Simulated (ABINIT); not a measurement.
# Optical-spectrum calculation of CoSi2 (part 1 of 2)

System: CoSi2 (Fm-3m, 3 atoms in the cell).
Method: Kohn-Sham DFT of a periodic cell, PBEsol, PseudoDojo NC SR PBEsol v0.4.1 standard, spin-polarised (ABINIT 10.8.3).

The structure derives from an entry of the Crystallography Open Database.

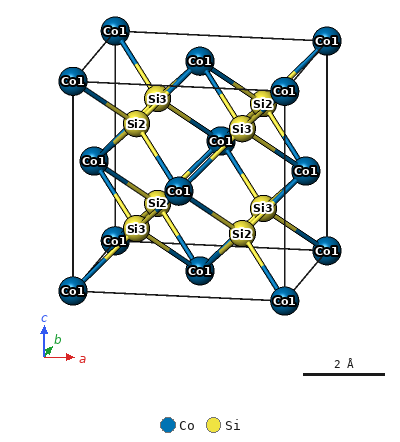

Fig. 1: The input geometry (ball-and-stick view of the cell 4 times as large as that of the calculation, set on its symmetry axes, seen slightly off an axis; atoms are numbered from 1 in the order of the input). An atom can appear more than once, as a periodic image. Near neighbours in the periodic cell (some may lie outside the picture): Co has 8 Si at 2.32 Å; Si has 4 Co at 2.32 Å.

## The input
```
ndtset 3

pp_dirpath "./"
pseudos "Co.upf, Si.upf"

acell 7.1568915705 7.1568915705 7.1568915705
rprim
     0.0000000000     0.7071067812     0.7071067812
     0.7071067812     0.0000000000     0.7071067812
     0.7071067812     0.7071067812     0.0000000000
ntypat 2
znucl 27 14
natom 3
typat 1 2 2
xred
            0.0            0.0            0.0
            3/4            3/4            3/4
            1/4            1/4            1/4

ecut 42.0

ngkpt 6 6 6
nshiftk 4
shiftk
     0.5000000000     0.5000000000     0.5000000000
     0.5000000000     0.0000000000     0.0000000000
     0.0000000000     0.5000000000     0.0000000000
     0.0000000000     0.0000000000     0.5000000000
istwfk *1

ixc -116133

occopt 3
tsmear 0.00183747

nsppol 2
spinat
     0.0000000000     0.0000000000     2.0000000000
     0.0000000000     0.0000000000     0.0000000000
     0.0000000000     0.0000000000     0.0000000000

nstep 80

iomode 3
prteig 0
prtebands 0

nband1 17
tolvrs1 1.0e-12
prtden1 1
prtwf1 0
kptopt1 1

iscf2 -3
getden2 1
nband2 22
nbdbuf2 4
tolwfr2 1.0e-12
nstep2 120
prtden2 0
kptopt2 1

optdriver3 8
wfk_task3 "wfk_optics_fullbz"
getwfk3 2
nband3 18
kptopt3 1
prtevk3 1
inclvkb3 2
```

## File optic.abi
```
&FILES
 ddkfile_1 = 'runo_DS3_1_EVK.nc',
 ddkfile_2 = 'runo_DS3_2_EVK.nc',
 ddkfile_3 = 'runo_DS3_3_EVK.nc',
 wfkfile = 'runo_DS3_WFK.nc'
/
&PARAMETERS
 broadening = 0.005512,
 domega = 0.002,
 maxomega = 0.8,
 scissor = 0.000000,
 tolerance = 0.002
/
&COMPUTATIONS
 num_lin_comp = 1,
 lin_comp = 11,
 num_nonlin_comp = 0
/
```

Run as:
```bash
abinit run.abi > log 2>&1
optic optic.abi > optic.log 2>&1
```

## What the program printed
```
.Version 10.8.3 of ABINIT
 DATASET    1 : space group Fm -3 m (#225); Bravais cF (face-center cubic)
================================================================================
 Values of the parameters that define the memory need for DATASET  1.
     intxc =       0    ionmov =       0      iscf =       7    lmnmax =       6
     lnmax =       6     mgfft =      45  mpssoang =       3    mqgrid =    3001
     natom =       3  nloc_mem =       1    nspden =       2   nspinor =       1
    nsppol =       2      nsym =      48    n1xccc =    2501    ntypat =       2
    occopt =       3   xclevel =       2
       mpw =        3387          nfft =       91125          nkpt =          28
================================================================================
================================================================================

 DATASET    2 : space group Fm -3 m (#225); Bravais cF (face-center cubic)
================================================================================
 Values of the parameters that define the memory need for DATASET  2.
     intxc =       0    ionmov =       0      iscf =      -3    lmnmax =       6
     lnmax =       6     mgfft =      45  mpssoang =       3    mqgrid =    3001
     natom =       3  nloc_mem =       1    nspden =       2   nspinor =       1
    nsppol =       2      nsym =      48    n1xccc =    2501    ntypat =       2
    occopt =       3   xclevel =       2
       mpw =        3387          nfft =       91125          nkpt =          28
================================================================================
================================================================================

 DATASET    3 : space group Fm -3 m (#225); Bravais cF (face-center cubic)
================================================================================
 Values of the parameters that define the memory need for DATASET  3.
     intxc =       0    ionmov =       0      iscf =       7    lmnmax =       6
     lnmax =       6     mgfft =      45  mpssoang =       3    mqgrid =    3001
     natom =       3  nloc_mem =       1    nspden =       2   nspinor =       1
    nsppol =       2      nsym =      48    n1xccc =    2501    ntypat =       2
    occopt =       3   xclevel =       2
       mpw =        3387          nfft =       91125          nkpt =          28
================================================================================
================================================================================

--------------------------------------------------------------------------------
------------- Echo of variables that govern the present computation ------------
--------------------------------------------------------------------------------
 -outvars: echo values of preprocessed input variables --------
            acell      7.1568915705E+00  7.1568915705E+00  7.1568915705E+00 Bohr
              amu      5.89332000E+01  2.80855000E+01
             ecut      4.20000000E+01 Hartree
           getden1          0
           getden2          1
           getden3          0
           getwfk1          0
           getwfk2          0
           getwfk3          2
             iscf1          7
             iscf2         -3
             iscf3          7
              ixc     -116133
           jdtset        1    2    3
         kptrlatt        6   -6    6     -6    6    6     -6   -6    6
          kptrlen      6.07282387E+01
            natom           3
            nband1         17
            nband2         22
            nband3         18
           nbdbuf1          0
           nbdbuf2          4
           nbdbuf3          0
           ndtset           3
            ngfft          45      45      45
             nkpt          28
           nspden           2
           nsppol           2
            nstep1         80
            nstep2        120
            nstep3         80
             nsym          48
           ntypat           2
           occopt           3
        optdriver1          0
        optdriver2          0
        optdriver3          8
           prtden1          1
           prtden2          0
           prtden3          1
        prtebands           0
           prteig           0
           prtevk1          0
           prtevk2          0
           prtevk3          1
            prtwf1          0
            prtwf2          1
            prtwf3          1
            rprim      0.0000000000E+00  7.0710678120E-01  7.0710678120E-01
                       7.0710678120E-01  0.0000000000E+00  7.0710678120E-01
                       7.0710678120E-01  7.0710678120E-01  0.0000000000E+00
           shiftk      5.00000000E-01  5.00000000E-01  5.00000000E-01
          spgroup         225
           spinat      0.0000000000E+00  0.0000000000E+00  2.0000000000E+00
                       0.0000000000E+00  0.0000000000E+00  0.0000000000E+00
                       0.0000000000E+00  0.0000000000E+00  0.0000000000E+00
           tolvrs1     1.00000000E-12
           tolvrs2     0.00000000E+00
           tolvrs3     0.00000000E+00
           tolwfr1     0.00000000E+00
           tolwfr2     1.00000000E-12
           tolwfr3     0.00000000E+00
           tsmear      1.83747000E-03 Hartree
            typat      1  2  2
         wfk_task1          0
         wfk_task2          0
         wfk_task3          7
           xangst      0.0000000000E+00  0.0000000000E+00  0.0000000000E+00
                       4.0169999973E+00  4.0169999973E+00  4.0169999973E+00
                       1.3389999991E+00  1.3389999991E+00  1.3389999991E+00
            xcart      0.0000000000E+00  0.0000000000E+00  0.0000000000E+00
                       7.5910298427E+00  7.5910298427E+00  7.5910298427E+00
                       2.5303432809E+00  2.5303432809E+00  2.5303432809E+00
             xred      0.0000000000E+00  0.0000000000E+00  0.0000000000E+00
                       7.5000000000E-01  7.5000000000E-01  7.5000000000E-01
                       2.5000000000E-01  2.5000000000E-01  2.5000000000E-01
            znucl       27.00000   14.00000

================================================================================

 chkinp: Checking input parameters for consistency, jdtset=   1.

 chkinp: Checking input parameters for consistency, jdtset=   2.

 chkinp: Checking input parameters for consistency, jdtset=   3.

================================================================================
== DATASET  1 ==================================================================

--- !DatasetInfo
iteration_state: {dtset: 1, }
dimensions: {natom: 3, nkpt: 28, mband: 17, nsppol: 2, nspinor: 1, nspden: 2, mpw: 3387, }
cutoff_energies: {ecut:  42.0, pawecutdg:  -1.0, }
electrons: {nelect:   2.50000000E+01, charge:   0.00000000E+00, occopt:   3.00000000E+00, tsmear:   1.83747000E-03, }
meta: {optdriver: 0, ionmov: 0, optcell: 0, iscf: 7, paral_kgb: 0, }
...

 Real(R)+Recip(G) space primitive vectors, cartesian coordinates (Bohr,Bohr^-1):
 R(1)=  0.0000000  5.0606866  5.0606866  G(1)= -0.0988008  0.0988008  0.0988008
 R(2)=  5.0606866  0.0000000  5.0606866  G(2)=  0.0988008 -0.0988008  0.0988008
 R(3)=  5.0606866  5.0606866  0.0000000  G(3)=  0.0988008  0.0988008 -0.0988008
 Unit cell volume ucvol=  2.5921392E+02 bohr^3
 Angles (23,13,12)=  6.00000000E+01  6.00000000E+01  6.00000000E+01 degrees

 getcut: wavevector=  0.0000  0.0000  0.0000  ngfft=  45  45  45
         ecut(hartree)=     42.000   => boxcut(ratio)=   2.10736

--- Pseudopotential description ------------------------------------------------
- pspini: atom type   1  psp file is ./Co.upf
  27.00000  17.00000  180301                  znucl, zion, pspdat
12 -116133 2 -1 1388                          pspcod,pspxc,lmax,lloc,mmax
     nproj     2     2     2

- pspini: atom type   2  psp file is ./Si.upf
  14.00000   4.00000  180301                  znucl, zion, pspdat
12 -116133 2 -1 1510                          pspcod,pspxc,lmax,lloc,mmax
     nproj     2     2     2

   8.63062665E+02                                ecore*ucvol(ha*bohr**3)
--------------------------------------------------------------------------------

================================================================================

--- !BeginCycle
iteration_state: {dtset: 1, }
solver: {iscf: 7, nstep: 80, nline: 4, wfoptalg: 0, }
tolerances: {tolvrs: 1.00E-12, }
...

     iter   Etot(hartree)      deltaE(h)  residm     vres2   difmagsph maxmagsph
 ETOT  1  -160.62697374292    -1.606E+02 2.161E-01 1.016E+03 4.775E-01 4.775E-01
 ETOT  2  -158.84762030672     1.779E+00 3.636E-02 2.907E+04 4.222E-01 5.537E-02
 ETOT  3  -160.70285832585    -1.855E+00 3.664E-02 7.569E+03 7.611E-02 1.315E-01
 ETOT  4  -160.27180016105     4.311E-01 3.421E-03 1.311E+04 1.939E-02 1.121E-01
 ETOT  5  -160.81341842231    -5.416E-01 2.063E-02 6.457E+03 1.370E-02 1.258E-01
 ETOT  6  -161.25965132277    -4.462E-01 2.524E-03 1.078E+03 2.454E-02 1.012E-01
 ETOT  7  -161.31907783362    -5.943E-02 2.245E-03 4.151E+02 7.231E-02 2.893E-02
 ETOT  8  -161.33904365146    -1.997E-02 5.259E-04 1.810E+02 5.222E-03 2.371E-02
 ETOT  9  -161.35408290353    -1.504E-02 6.616E-04 4.580E+00 1.055E-02 1.316E-02
 ETOT 10  -161.35435903229    -2.761E-04 2.999E-04 1.368E+00 7.594E-03 5.562E-03
 ETOT 11  -161.35446916749    -1.101E-04 2.455E-04 1.599E-03 5.207E-03 3.554E-04
 ETOT 12  -161.35446909646     7.102E-08 1.331E-04 3.071E-03 7.434E-04 3.881E-04
 ETOT 13  -161.35446942978    -3.333E-07 1.063E-04 1.414E-05 3.848E-04 3.212E-06
 ETOT 14  -161.35446943203    -2.254E-09 5.461E-05 2.366E-07 1.407E-05 1.086E-05
 ETOT 15  -161.35446943208    -4.098E-11 4.386E-05 7.151E-10 1.080E-05 5.676E-08
 ETOT 16  -161.35446943207     2.444E-12 2.108E-05 2.002E-10 2.286E-08 7.962E-08
 ETOT 17  -161.35446943207     5.627E-12 1.760E-05 1.978E-11 1.263E-07 2.059E-07
 ETOT 18  -161.35446943207    -5.571E-12 7.987E-06 2.324E-12 1.435E-07 6.244E-08
 ETOT 19  -161.35446943207     3.723E-12 6.992E-06 9.830E-14 7.357E-08 1.112E-08

 At SCF step   19       vres2   =  9.83E-14 < tolvrs=  1.00E-12 =>converged.

 Cartesian components of stress tensor (hartree/bohr^3)
  sigma(1 1)=  1.89558908E-04  sigma(3 2)=  0.00000000E+00
  sigma(2 2)=  1.89558908E-04  sigma(3 1)=  0.00000000E+00
  sigma(3 3)=  1.89558908E-04  sigma(2 1)=  0.00000000E+00

--- !ResultsGS
iteration_state: {dtset: 1, }
comment   : Summary of ground state results
lattice_vectors:
- [  0.0000000,   5.0606866,   5.0606866, ]
- [  5.0606866,   0.0000000,   5.0606866, ]
- [  5.0606866,   5.0606866,   0.0000000, ]
lattice_lengths: [   7.15689,    7.15689,    7.15689, ]
lattice_angles: [ 60.000,  60.000,  60.000, ] # degrees, (23, 13, 12)
lattice_volume:   2.5921392E+02
convergence: {deltae:  3.723E-12, res2:  9.830E-14, residm:  6.992E-06, diffor: null, }
etotal    :  -1.61354469E+02
entropy   :   0.00000000E+00
fermie    :   3.40133917E-01
cartesian_stress_tensor: # hartree/bohr^3
- [  1.89558908E-04,   0.00000000E+00,   0.00000000E+00, ]
- [  0.00000000E+00,   1.89558908E-04,   0.00000000E+00, ]
- [  0.00000000E+00,   0.00000000E+00,   1.89558908E-04, ]
pressure_GPa:  -5.5770E+00
xred      :
- [  0.0000E+00,   0.0000E+00,   0.0000E+00, Co]
- [  7.5000E-01,   7.5000E-01,   7.5000E-01, Si]
- [  2.5000E-01,   2.5000E-01,   2.5000E-01, Si]
cartesian_forces: # hartree/bohr
- [ -0.00000000E+00,  -0.00000000E+00,  -0.00000000E+00, ]
- [ -0.00000000E+00,  -0.00000000E+00,  -0.00000000E+00, ]
- [ -0.00000000E+00,  -0.00000000E+00,  -0.00000000E+00, ]
force_length_stats: {min:   0.00000000E+00, max:   0.00000000E+00, mean:   0.00000000E+00, }
...

 Integrated electronic and magnetization densities in atomic spheres:
 ------------------------------------------------------------------------------------------------------------
 Radius=ratsph(iatom), smearing ratsm=  0.0000. Diff(up-dn)=approximate z local magnetic moment.
    Atom    Radius    up_density   dn_density  Total(up+dn)  Diff(up-dn)
    1 Co   2.00000     7.774384     7.774384     15.548767    -0.000000
    2 Si   2.00000     0.878044     0.878044      1.756088    -0.000000
    3 Si   2.00000     0.878044     0.878044      1.756088    -0.000000
```
